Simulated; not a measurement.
# BSiP (triplet): trial inputs and their diagnosis at a displaced geometry (v1)

3 inputs are run for BSiP (triplet) as typed; the log has to tell whether the result can be used and what must change.

Method: the settings change from run to run; program: unnamed code, Gaussian basis.

24 further runs of the same task are left out: 1 for a known fault of the program, 10 that didn't finish, 13 set aside as unsound or not needed. Runs told in other sessions of the task aren't counted.

## Step 1: The system

The geometry is a PBE0/def2-TZVP stationary point (not a proven minimum) with its atoms shifted at random (size 0.040 Å).

3 atoms, charge 0, spin multiplicity 3.

Atoms are counted from 1 here; the program's logs count them from 0.

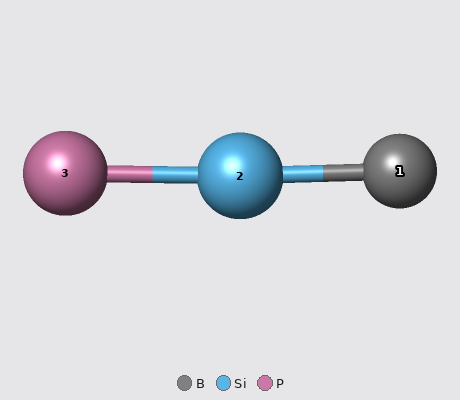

The structure; boron grey, silicon blue, phosphorus pink; atoms are numbered from 1 in the order of the file.

Geometry (Å):

```
B    -0.0154   -0.0090    1.9313
Si   -0.0163   -0.0252    0.0589
P     0.0317    0.0342   -1.9902
```

## Step 2: Try 1

File in.yaml:

```yaml
crystal:
  periodic: [false, false, false]
  atoms:
    - {symbol: B, position_ang: [-0.008167, -0.004767, 1.022065]}
    - {symbol: Si, position_ang: [-0.008608, -0.013310, 0.031163]}
    - {symbol: P, position_ang: [0.016775, 0.018077, -1.053228]}
basis:
  gaussian: {orbitals: def2-SVP}
magnetization: {spin_polarized: true, initial_magnetization: 2}
hamiltonian: {xc: hf}
scf: {lower_state_search: full}
output: {orbitals: {seedname: orbitals}}
```

Started as:

```bash
$ dft run in.yaml --threads 1 --pin off --events-out ev --progress --plain --max-ram 2393MiB
```

Log:

```text
Functional definition: HF
  name "HF"
  cite "Fock, Z. Phys. 61, 126 (1930) doi:10.1007/BF01340294"
  parent pbe
  exchange = exact_x
  correlation = 0
472 factors; integrals over basis functions are off by at most 4.0e-4 eV
mean field evaluation 1: about -17710.0460 eV, gradient 1.6e1 eV
mean field evaluation 2: about -17710.1629 eV, gradient 1.6e1 eV
mean field evaluation 4: about -17712.3449 eV, gradient 2.8e0 eV
mean field evaluation 8: about -17712.6625 eV, gradient 5.8e-1 eV
mean field evaluation 16: about -17712.7585 eV, gradient 1.4e-3 eV
mean field evaluation 32: about -17712.7568 eV, gradient 1.7e-1 eV
mean field evaluation 64: about -17712.7561 eV, gradient 1.5e-3 eV
mean field evaluation 96: about -17712.7031 eV, gradient 4.5e-1 eV
mean field evaluation 128: about -17712.1281 eV, gradient 3.3e-1 eV
mean field evaluation 160: about -17706.3988 eV, gradient 2.0e1 eV
mean field evaluation 192: about -17708.4488 eV, gradient 9.1e-1 eV
mean field evaluation 224: about -17712.5578 eV, gradient 5.7e-1 eV
mean field evaluation 256: about -17699.5205 eV, gradient 1.5e1 eV
mean field evaluation 288: about -17712.3164 eV, gradient 1.9e0 eV
mean field evaluation 320: about -17711.4400 eV, gradient 3.3e0 eV
mean field evaluation 352: about -17712.2946 eV, gradient 1.9e0 eV
mean field -17712.75854942 eV, -650.9318705523 hartree, gradient 5.9e-6 eV, S^2 2.032355; 11 other end points of the search recorded, 0 dependent functions left out
reference -17712.75854942 eV, -650.9318705523 hartree; 18, 16 occupied and 32, 34 virtual orbitals, 472 factors
Total energy: -17712.75854942 eV, -650.9318705523 hartree
```

Wall time 4.1 s (1 thread of Arm Neoverse V1, shared host).

Diagnosis: The run converged, which proves nothing about the input. The coordinates are scaled by the bohr-ångström factor. The shortest distance is 0.99 Å, against 1.87 Å in the geometry of step 1. Its energy belongs to another geometry. To mend it, restore the coordinates in ångström.

## Step 3: Try 2

File in.yaml:

```yaml
crystal:
  periodic: [false, false, false]
  atoms:
    - {symbol: B, position_ang: [-0.015433, -0.009008, 1.931340]}
    - {symbol: Si, position_ang: [-0.016266, -0.025151, 0.058887]}
    - {symbol: P, position_ang: [0.031698, 0.034159, -1.990227]}
basis:
  gaussian: {orbitals: STO-3G}
magnetization: {spin_polarized: false, initial_magnetization: 2}
correlation: {method: sc_nevpt2, electrons: outside_noble_gas, active_space: {window: {electrons: 4, orbitals: 6}}}
scf: {lower_state_search: light}
symmetry: c1
output: {forces: true}
```

The command is unchanged.

Log:

```text
Error: YAML parse error: error: line 12 column 1: unknown field `symmetry`, expected one of crystal, accuracy, basis, kpoints, hamiltonian, magnetization, projection, total_charge, correlation, batch, efield, external_charges, scf, relax, neb, saddle, md, ramp, phonons, dielectric, real_time, elastic, magnetic_configurations, gw, evaluate, workflow, output, checkpoint, execution
  --> <input>:12:1
   |
10 | correlation: {method: sc_nevpt2, electrons: outside_noble_gas, ac…
11 | scf: {lower_state_search: light}
12 | symmetry: c1
   | ^ unknown field `symmetry`, expected one of crystal, accuracy, basis, kpoints, hamiltonian, magnetization, projection, total_charge, correlation, batch, efield, external_charges, scf, relax, neb, saddle, md, ramp, phonons, dielectric, real_time, elastic, magnetic_configurations, gw, evaluate, workflow, output, checkpoint, execution
13 | output: {forces: true}
   |
```

It took 0.03 s on 1 thread of Arm Neoverse V1, shared host.

What is wrong: The run was refused. The input holds a key that the program doesn't read here. Fix: remove it or spell it as the reference does.

## Step 4: Try 3

File in.yaml:

```yaml
crystal:
  periodic: [false, false, false]
  atoms:
    - {symbol: B, position_ang: [-0.015433, -0.009008, 1.931340]}
    - {symbol: Si, position_ang: [-0.016266, -0.025151, 0.058887]}
    - {symbol: P, position_ang: [0.031698, 0.034159, -1.990227]}
basis:
  gaussian: {orbitals: cc-pVDZ}
magnetization: {spin_polarized: false, initial_magnetization: 2}
correlation: {method: sc_nevpt2, electrons: outside_noble_gas}
accuracy: high
output: {forces: true}
```

Launched as before.

Log:

```text
Error: this correlation method needs an active space: name one as the reference
```

It took 0.03 s on 1 thread of Arm Neoverse V1, shared host.

Diagnosis: The run was refused. This method needs an active space and has none. Fix: add an active_space block.

## Step 5: Summary

```csv
try,level,ended,cause,time
1,HF (UHF)/def2-SVP,converged,the coordinates are scaled by the bohr-ångström factor,4.1 s
2,"NEVPT2(4,6)/STO-3G",refused,the input holds a key that the program doesn't read here,0.03 s
3,'sc_nevpt2'/cc-pVDZ,refused,this method needs an active space and has none,0.03 s
```

1 converged, 2 refused. The input that converges on a wrong geometry or spin is the dangerous one: no error points at it, so geometry and ⟨S²⟩ have to be checked.
